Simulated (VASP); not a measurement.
# Pb (Lead) with PBE: from relaxation to properties

What structure and properties does PBE give Pb (Lead), and how near are they to the measured ones? The steps: relaxing cell and atoms (PBE), second relaxation, density, ELF and potential (PBE), bands along the symmetry lines (PBE), density of states (PBE), core-level energies (PBE), field gradients at the nuclei (PBE) and optical spectrum (PBE). The start is a cell from a database of measured crystal structures.

Calculated with VASP 6.6.1; PBE; plane waves and PAW (Pb_d).

**What experiment says.**

“Use of Cernox thermometers in AC specific heat measurements under pressure” (2019, arxiv:1901.05089) quotes from earlier work for Pb (elemental Pb, literature value): lattice constant a (cubic lattice constant) 4.95 Å [Passing remark in the paper's theory part; literature value without reference or stated …].

This is a report of a sequence of runs, with most program output left out.

## (1) Starting point

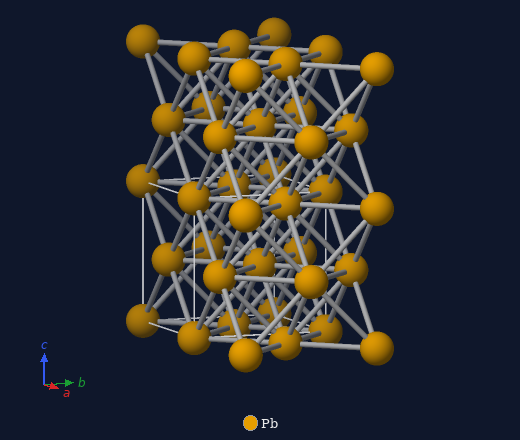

Start, viewed slightly off an axis; lead orange. 2×1×2 cells are drawn. This picture shows the conventional cell, with its axes. Some periodic images of atoms are drawn too.

Coordinates:

```xyz
1
Lattice="0.0000 2.4750 2.4750 2.4750 0.0000 2.4750 2.4750 2.4750 0.0000" Properties=species:S:1:pos:R:3 pbc="T T T"
Pb    0.0000    0.0000    0.0000
```

## (2) Relaxing cell and atoms (PBE)

Properties are meant for the cell that this level of theory prefers, so cell and atoms are relaxed first (ISIF = 3) until forces and stress are small; EDIFFG sets the threshold. PBE, the usual starting point, adds the gradient of the density.

Input file INCAR:

```
SYSTEM = Pb
PREC = Accurate
ENCUT = 400
EDIFF = 1E-06
NELM = 100
ISMEAR = 1
SIGMA = 0.2
LREAL = .FALSE.
ALGO = Normal
GGA = PE
NBANDS = 13
LORBIT = 11
LWAVE = .FALSE.
LCHARG = .FALSE.
KPAR = 2
IBRION = 2
NSW = 60
ISIF = 3
EDIFFG = -0.01
```

Input file POSCAR:

```
Pb
1.0
    0.0000000000      2.4750200000      2.4750200000
    2.4750200000      0.0000000000      2.4750200000
    2.4750200000      2.4750200000      0.0000000000
Pb
1
Direct
    0.0000000000      0.0000000000      0.0000000000
```

Input file KPOINTS:

```
Automatic mesh
0
Gamma
7 7 7
0 0 0
```

Potentials, in the order of the species: Pb_d (PBE family, release 64).

Launch:

```
> mpirun -np 2 vasp_std
```

Elapsed: 4 s, on 2 MPI ranks of Intel Xeon 6975P-C (Granite Rapids), shared host; peak memory 0.25 GiB.

The k-mesh is coarse for a metal. The run keeps the 48 symmetry operations of its start, so it cannot find a distortion of lower symmetry.

Relaxation path:

| step | energy less that of the first step (eV) | largest force (eV/Å) | pressure (GPa) | volume (Å³) |
| --- | --- | --- | --- | --- |
| 1 | 0.0000 | 0.0000 | 2.81 | 30.32 |
| 2 | -0.0141 | 0.0000 | -0.73 | 32.72 |
| 3 | -0.0153 | 0.0000 | 0.03 | 32.15 |

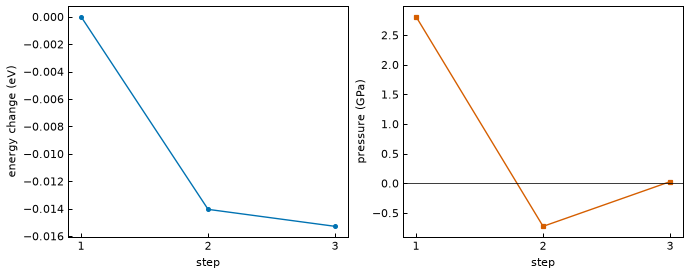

Energy and pressure along the relaxation.

| conventional cell, symmetrised | before | after | change |
| --- | --- | --- | --- |
| a (Å) | 4.950 | 5.047 | +2.0 % |
| b (Å) | 4.950 | 5.047 | +2.0 % |
| c (Å) | 4.950 | 5.047 | +2.0 % |
| volume (Å³/atom) | 30.32 | 32.15 | +6.0 % |

The relaxed structure:

```xyz
1
Lattice="0.0000 2.5237 2.5237 2.5237 0.0000 2.5237 2.5237 2.5237 0.0000" Properties=species:S:1:pos:R:3 pbc="T T T"
Pb    0.0000    0.0000    0.0000
```

This step gave:

- electrons: 14
- bands: 13
- irreducible k-points: 20
- symmetry operations: 48
- free energy (TOTEN): -3.577 eV
- energy at zero smearing: -3.577 eV
- Fermi energy: 6.544 eV
- pressure: 0.02610 GPa
- metallic: yes
- SCF cycles over all ionic steps: 26

It ends with forces that vanish by symmetry and a pressure of 0.03 GPa. The volume lies +6.0 % from that of the database's start.

## (3) Second relaxation

A relaxation keeps the plane waves of the cell it began with, so it is repeated from the new cell, on a basis made for it.

INCAR is that of step 2.

Input file POSCAR:

```
Pb
1.0
    0.0000000000      2.5237470180      2.5237470180
    2.5237470180      0.0000000000      2.5237470180
    2.5237470180      2.5237470180      0.0000000000
Pb
1
Direct
    0.0000000000      0.0000000000      0.0000000000
```

KPOINTS is that of step 2.

Launch:

```
> mpirun -np 2 vasp_std
```

Elapsed: 2.4 s, on 2 MPI ranks; peak memory 0.24 GiB; 3.2 s of CPU time.

Relaxation path:

| step | energy less that of the first step (eV) | largest force (eV/Å) | pressure (GPa) | volume (Å³) |
| --- | --- | --- | --- | --- |
| 1 | 0.0000 | 0.0000 | 0.13 | 32.15 |
| 2 | 0.0000 | 0.0000 | -0.03 | 32.27 |

| conventional cell, symmetrised | before | after | change |
| --- | --- | --- | --- |
| a (Å) | 5.047 | 5.054 | +0.1 % |
| b (Å) | 5.047 | 5.054 | +0.1 % |
| c (Å) | 5.047 | 5.054 | +0.1 % |
| volume (Å³/atom) | 32.15 | 32.27 | +0.4 % |

The relaxed structure:

```
Pb
1.0
     0.00000    2.52682    2.52682
     2.52682    0.00000    2.52682
     2.52682    2.52682    0.00000
Pb
1
Direct
  0.00000 0.00000 0.00000
```

This step gave:

- free energy (TOTEN): -3.579 eV
- energy at zero smearing: -3.579 eV
- Fermi energy: 6.505 eV
- pressure: -0.02646 GPa
- SCF cycles over all ionic steps: 16

It ends with forces that vanish by symmetry and a pressure of -0.03 GPa.

## (4) Density, ELF and potential (PBE)

A single point on the relaxed cell gives a clean self-consistent state, with density, ELF and potential written out.

INCAR: that of step 3 with these lines changed.

```diff
@@ -13,7 +13,5 @@
 LWAVE = .FALSE.
-LCHARG = .FALSE.
-KPAR = 2
-IBRION = 2
-NSW = 60
-ISIF = 3
-EDIFFG = -0.01
+LCHARG = .TRUE.
+ISIF = 2
+LELF = .TRUE.
+LVHAR = .TRUE.
```

Input file POSCAR:

```
Pb
1.0
    0.0000000000      2.5268249793      2.5268249793
    2.5268249793      0.0000000000      2.5268249793
    2.5268249793      2.5268249793      0.0000000000
Pb
1
Direct
    0.0000000000      0.0000000000      0.0000000000
```

KPOINTS is that of step 3.

Launch:

```
> mpirun -np 2 vasp_std
```

The job ended after 1.8 s (2 MPI ranks; peak memory 0.22 GiB; 2.4 s of CPU time).

This step gave:

- SCF cycles: 10
- bands: 14
- pressure: -0.02109 GPa

Valence electrons inside each PAW sphere by angular momentum. Sphere charges, by row:

| atom | s (e) | p (e) | d (e) | tot (e) |
| --- | --- | --- | --- | --- |
| Pb1 | 1.41 | 0.715 | 9.806 | 11.93 |

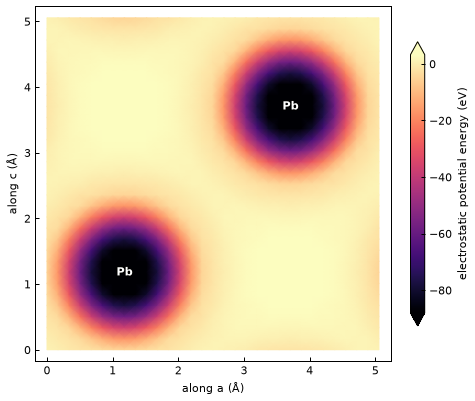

Electrostatic potential energy in the ac plane of the conventional cell at fractional y = 0.000, with atoms of Pb within 0.2 Å of it. With pseudopotentials it is smooth inside the atoms' cores, unlike the true potential. The map starts off the cell's origin, so that atoms lie inside it.

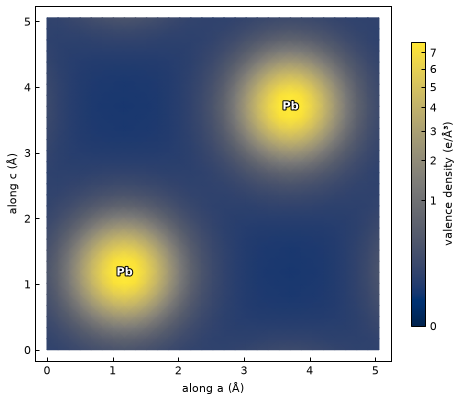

Valence density in the ac plane of the conventional cell at fractional y = 0.000, with atoms of Pb within 0.2 Å of it. It is the smooth field of the valence electrons, not physical close to the nuclei. The map starts off the cell's origin, so that atoms lie inside it. The colour scale is stretched toward low values.

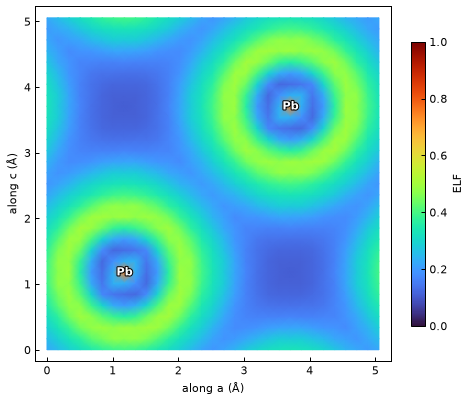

ELF in the ac plane of the conventional cell at fractional y = 0.000, with atoms of Pb within 0.2 Å of it. It is the smooth field of the valence electrons, not physical close to the nuclei. The map starts off the cell's origin, so that atoms lie inside it.

In this run the pressure is -0.02 GPa, small enough to go on.

## (5) Bands along the symmetry lines (PBE)

The mesh alone shows little of the dispersion and can miss band extrema, so KPOINTS_OPT adds a path through the symmetry points after the self-consistent cycle.

Input file INCAR:

```
SYSTEM = Pb
PREC = Accurate
ENCUT = 400
EDIFF = 1E-06
NELM = 100
ISMEAR = 1
SIGMA = 0.2
LREAL = .FALSE.
ALGO = Normal
GGA = PE
NBANDS = 18
LORBIT = 11
LWAVE = .FALSE.
LCHARG = .FALSE.
KPAR = 2
```

POSCAR is that of step 4.

KPOINTS is that of step 4.

Input file KPOINTS_OPT:

```
Line mode
16
Line-mode
Reciprocal
  0.00000000   0.00000000   0.00000000 GAMMA
  0.50000000   0.00000000   0.50000000 X

  0.50000000   0.00000000   0.50000000 X
  0.50000000   0.25000000   0.75000000 W

  0.50000000   0.25000000   0.75000000 W
  0.37500000   0.37500000   0.75000000 K

  0.37500000   0.37500000   0.75000000 K
  0.00000000   0.00000000   0.00000000 GAMMA

  0.00000000   0.00000000   0.00000000 GAMMA
  0.50000000   0.50000000   0.50000000 L

  0.50000000   0.50000000   0.50000000 L
  0.62500000   0.25000000   0.62500000 U

  0.62500000   0.25000000   0.62500000 U
  0.50000000   0.25000000   0.75000000 W

  0.50000000   0.25000000   0.75000000 W
  0.50000000   0.50000000   0.50000000 L

  0.50000000   0.50000000   0.50000000 L
  0.37500000   0.37500000   0.75000000 K

  0.62500000   0.25000000   0.62500000 U
  0.50000000   0.00000000   0.50000000 X
```

Launch:

```
> mpirun -np 2 vasp_std
```

Wall time 6.8 s (2 MPI ranks); peak memory 0.26 GiB; 11 s of CPU time.

Spin-orbit coupling is off here; with elements this heavy it splits and shifts levels by tenths of an eV or more.

Numbers from this step:

- SCF cycles: 9
- bands: 18
- pressure: -0.03301 GPa

Electronic bands along the path, in eV, zero at the Fermi level; # counts the bands kept:

| point | #1 | #2 | #3 | #4 | #5 | #6 |
| --- | --- | --- | --- | --- | --- | --- |
| Γ | -11.24 | 7.04 | 7.04 | 7.04 | 9.82 | 10.66 |
| X | -6.70 | -2.93 | 2.08 | 2.08 | 5.30 | 6.56 |
| W | -6.61 | -1.15 | -1.15 | 0.42 | 10.48 | 11.92 |
| K | -6.78 | -2.00 | -1.01 | 2.94 | 6.39 | 11.07 |
| Γ | -11.24 | 7.04 | 7.04 | 7.04 | 9.82 | 10.66 |
| L | -7.97 | -3.80 | 5.35 | 5.35 | 9.03 | 9.29 |
| U | -6.78 | -2.00 | -1.01 | 2.94 | 6.39 | 11.07 |
| W | -6.61 | -1.15 | -1.15 | 0.42 | 10.48 | 11.92 |
| L | -7.97 | -3.80 | 5.35 | 5.35 | 9.03 | 9.29 |
| K | -6.78 | -2.00 | -1.01 | 2.94 | 6.39 | 11.07 |
| jump to U | -6.78 | -2.00 | -1.01 | 2.94 | 6.39 | 11.07 |
| X | -6.70 | -2.93 | 2.08 | 2.08 | 5.30 | 6.56 |

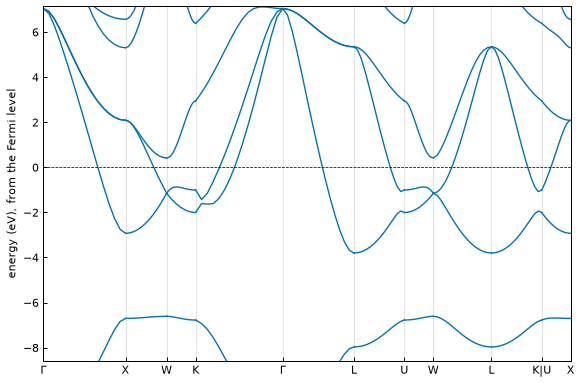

Electronic bands along the path.

There is no gap at this level.

## (6) Density of states (PBE)

A density of states needs more k-points than a total energy; ISMEAR = -5 takes tetrahedra, and LORBIT projects the states on the PAW spheres. The mesh is finer than in the run before.

INCAR: that of step 5 with these lines changed.

```diff
@@ -5,3 +5,3 @@
 NELM = 100
-ISMEAR = 1
+ISMEAR = -5
 SIGMA = 0.2
@@ -15 +15,2 @@
 KPAR = 2
+NEDOS = 2001
```

POSCAR is that of step 5.

Input file KPOINTS:

```
Automatic mesh
0
Gamma
10 10 10
0 0 0
```

Launch:

```
> mpirun -np 2 vasp_std
```

Run time: 3 s. Hardware: 2 MPI ranks; peak memory 0.26 GiB; 4.4 s of CPU time.

With tetrahedra the forces and stress of a metal are not exact derivatives of the energy.

This step gave:

* irreducible k-points: 47
* free energy (TOTEN): -3.565 eV
* Fermi energy: 6.669 eV
* pressure: -0.2660 GPa
* DOS at the Fermi level: 0.5556 states/eV/cell

The density of states has structure finer than the step of the table below, so its rows give means over 2 eV, whole bins alone (the curve runs from -12.0 to 7.94 eV). Peaks (eV: height): total -8.1: 0.856, -7.0: 1.00, -1.9: 1.15, 2.1: 0.914; Pb p -1.9: 0.396, 2.1: 0.382; Pb s -7.0: 0.748; Pb d -1.9: 0.0146, 1.6: 0.0242.

States under -12.0 eV and over 7.9 eV are left out. Density of states against energy, zero at the Fermi level; means over each step; values in states/eV/cell:

| energy (eV) | total | Pb p | Pb s | Pb d |
| --- | --- | --- | --- | --- |
| -10 | 0.263 | 0.00567 | 0.149 | 9.9e-4 |
| -8 | 0.668 | 0.0110 | 0.448 | 0.00511 |
| -6 | 0.0533 | 2.7e-4 | 0.0402 | 2.8e-4 |
| -4 | 0.0787 | 0.0258 | 0.00211 | 5.2e-4 |
| -2 | 0.648 | 0.220 | 0.0383 | 0.00683 |
| 0 | 0.550 | 0.199 | 0.0315 | 0.0127 |
| 2 | 0.780 | 0.318 | 0.0205 | 0.0219 |
| 4 | 0.677 | 0.328 | 0.0101 | 0.0172 |
| 6 | 0.426 | 0.160 | 0.0102 | 0.0260 |

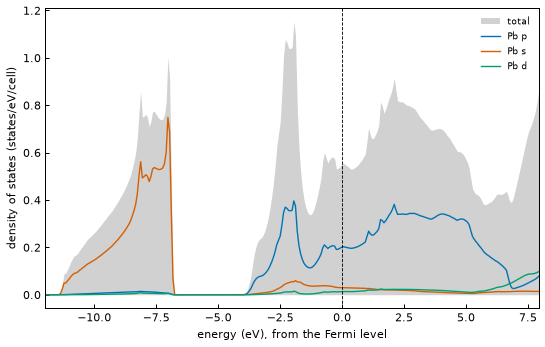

Density of states, plotted against energy.

The finer mesh and the other smearing move the Fermi level by +0.16 eV from the 7×7×7 run, one measure of the sampling error in the zero of the bands above. Of the states within 0.3 eV of the Fermi level, the largest shares in the PAW spheres are Pb p 36 % and Pb s 5 %. The rest lies in smaller channels or between the spheres.

## (7) Core-level energies (PBE)

ICORELEVEL = 1 prints the core eigenvalues in the potential of the ground state.

Input file INCAR:

```
SYSTEM = Pb
PREC = Accurate
ENCUT = 400
EDIFF = 1E-06
NELM = 100
ISMEAR = 1
SIGMA = 0.2
LREAL = .FALSE.
ALGO = Normal
GGA = PE
NBANDS = 13
LORBIT = 11
LWAVE = .FALSE.
LCHARG = .FALSE.
KPAR = 2
ICORELEVEL = 1
```

POSCAR is that of step 6.

Input file KPOINTS:

```
Automatic mesh
0
Gamma
7 7 7
0 0 0
```

Launch:

```
> mpirun -np 2 vasp_std
```

The job ended after 1.8 s (2 MPI ranks; peak memory 0.23 GiB).

These are scalar-relativistic Kohn-Sham levels of the ground state, with no core hole, so they are not binding energies.

This step gave:

| Item | Value |
| --- | --- |
| SCF cycles | 10 |
| bands | 13 |
| irreducible k-points | 20 |
| free energy (TOTEN) | -3.579 eV |
| Fermi energy | 6.505 eV |
| pressure | -0.02430 GPa |

Kohn-Sham core levels. Core levels, by row:

| atom | shell | level below the Fermi level (eV) |
| --- | --- | --- |
| Pb1 | 1s | 88088 |
| Pb1 | 2s | 15749 |
| Pb1 | 2p | 13504 |
| Pb1 | 3s | 3777 |
| Pb1 | 3p | 3134 |
| Pb1 | 3d | 2479 |
| Pb1 | 4s | 851.9 |
| Pb1 | 4p | 641.1 |
| Pb1 | 4d | 397.5 |
| Pb1 | 4f | 128.5 |
| Pb1 | 5s | 139.7 |
| Pb1 | 5p | 81.41 |

## (8) Field gradients at the nuclei (PBE)

Field gradients probe how far the charge around each nucleus departs from cubic symmetry; LASPH keeps the non-spherical terms inside the spheres.

INCAR: that of step 7 with these lines changed.

```diff
@@ -3,3 +3,3 @@
 ENCUT = 400
-EDIFF = 1E-06
+EDIFF = 1E-07
 NELM = 100
@@ -15,2 +15,3 @@
 KPAR = 2
-ICORELEVEL = 1
+LEFG = .TRUE.
+LASPH = .TRUE.
```

POSCAR is that of step 7.

KPOINTS is that of step 7.

Launch:

```
> mpirun -np 2 vasp_std
```

Elapsed: 2.2 s, on 2 MPI ranks; peak memory 0.25 GiB.

This step gave:

* SCF cycles: 11
* pressure: -0.02960 GPa

Electric field gradients, by row:

| atom | Vxx (V/Å²) | Vyy (V/Å²) | Vzz (V/Å²) | asymmetry |
| --- | --- | --- | --- | --- |
| Pb1 | 0.001 | 0.001 | -0.002 | - |

All gradients vanish within the noise.

The run ends at a pressure of -0.03 GPa.

## (9) Optical spectrum (PBE)

LOPTICS sums transitions from filled to empty bands. The mesh is finer than in the run before. NBANDS is raised for it.

Input file INCAR:

```
SYSTEM = Pb
PREC = Accurate
ENCUT = 400
EDIFF = 1E-06
NELM = 100
ISMEAR = 1
SIGMA = 0.2
LREAL = .FALSE.
ALGO = Normal
GGA = PE
NBANDS = 15
LORBIT = 11
LWAVE = .FALSE.
LCHARG = .FALSE.
KPAR = 2
LOPTICS = .TRUE.
NEDOS = 1500
CSHIFT = 0.1
```

POSCAR is that of step 8.

Input file KPOINTS:

```
Automatic mesh
0
Gamma
10 10 10
0 0 0
```

Launch:

```
> mpirun -np 2 vasp_std
```

Run time: 3.2 s. Hardware: 2 MPI ranks; peak memory 0.29 GiB; 4.7 s of CPU time.

These are independent-particle spectra without excitons or local fields, and fine structure depends on the mesh and on CSHIFT. The intraband (Drude) part is not in this spectrum.

Numbers from this step:

```
SCF cycles              : 10
bands                   : 15
irreducible k-points    : 47
free energy (TOTEN)     : -3.560 eV
energy at zero smearing : -3.560 eV
Fermi energy            : 6.605 eV
pressure                : -0.6104 GPa
```

The imaginary dielectric function, xx has structure finer than the step of the table below, so its rows give means over 1 eV, whole bins alone (the curve runs from 0 to 25.0 eV). Peaks (eV: height): 1.0: 20.8, 1.7: 35.6, 2.7: 20.9.

Table of imaginary dielectric function, xx by photon energy; means over each step:

| photon energy (eV) | imaginary dielectric function, xx |
| --- | --- |
| 1 | 10.4 |
| 2 | 21.7 |
| 3 | 14.3 |
| 4 | 4.47 |
| 5 | 1.86 |
| 6 | 0.471 |
| 7 | 0.726 |
| 8 | 1.32 |
| 9 | 1.19 |
| 10 | 0.985 |
| 11 | 0.618 |
| 12 | 0.495 |
| 13 | 0.275 |
| 14 | 0.268 |
| 15 | 0.224 |
| 16 | 0.179 |
| 17 | 0.357 |
| 18 | 0.552 |
| 19 | 0.654 |
| 20 | 0.547 |
| 21 | 0.504 |
| 22 | 0.380 |
| 23 | 0.233 |
| 24 | 0.184 |

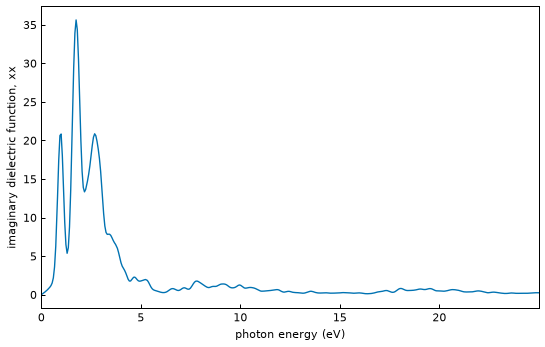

Imaginary dielectric function, xx against photon energy.

Real dielectric function, xx against photon energy:

| photon energy (eV) | real dielectric function, xx |
| --- | --- |
| 0 | 20.4 |
| 2 | -4.24 |
| 4 | -6.16 |
| 6 | -1.12 |
| 8 | -0.0353 |
| 10 | 0.0336 |
| 12 | 0.0994 |
| 14 | 0.568 |
| 16 | 0.830 |
| 18 | 1.14 |
| 20 | 0.682 |
| 22 | 0.616 |
| 24 | 0.785 |

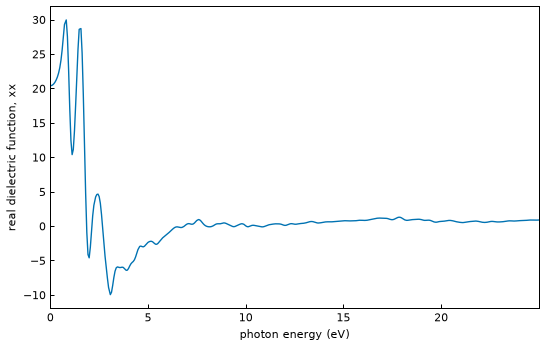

Real dielectric function, xx against photon energy.

At these settings, which differ from those of the relaxation, the cell is under a tension of 0.6 GPa.

## (10) Outcome

```yaml
relaxed_volume: 32.27 Å³/atom
relaxed_conventional_cell_a_b_c: 5.054, 5.054, 5.054 Å
space_group_after_relaxing_within_0p02_a: Fm-3m (No. 225)
band_gap: none, a metal
dos_at_the_fermi_level: 0.556 states/eV/cell
shallowest_level_of_the_frozen_cores: Pb1 5p, 81.4 eV deep
largest_field_gradient_vzz: zero within the noise on all sites
```

With PBE, Pb (Lead) relaxes to 32.27 Å³/atom in space group Fm-3m (held by the symmetry of the run) and comes out as a metal. Against the listed cell the volume lies +6.4 %. Bands along the symmetry lines (PBE): Of the bands kept, 2 cross the Fermi level on this path. Spin-orbit coupling is left out, and with elements this heavy it would split and shift bands near the Fermi level. The k-sampling is coarse for a metal, so the Fermi level, pressures and the shape of the cell carry errors. No search among competing phases was made. All values are for a static lattice at zero temperature.

Computed beside measured:

| quantity | measured | PBE |
| --- | --- | --- |
| lattice constant a (Å) | 4.95 | 5.054 (+2.1 %) |

Measured values from arxiv:1901.05089 (2019).

How well it matches: The lattice constant a is off by +2.1 %: a clear miss. The grades are ours: good and fair within 0.7 and 1.5 % for the lattice constant a. Zero-point motion and thermal expansion are not in the computed lattice constants. As a rule both would widen the computed cell, so the excess over experiment is if anything larger than shown.

[Lines on the potential files, build, host, timing and source positions are cut from VASP's logs without a mark.]

[Logs are printed without paths, hosts, clocks, repeated set-up lines and the standing remarks that a program may print on its own settings, such as how far it seeks lower states.]

[Hosts, paths, dates, database ids (printed as entryN), source tags and the programs' standing remarks are cut or masked in the printed files.]

[A measured line is paired with the nearest computed mode of its activity, which favours agreement.]

[In band tables of VASP the shares of atoms and orbitals are scaled to a sum of 1 inside the atoms' spheres.]
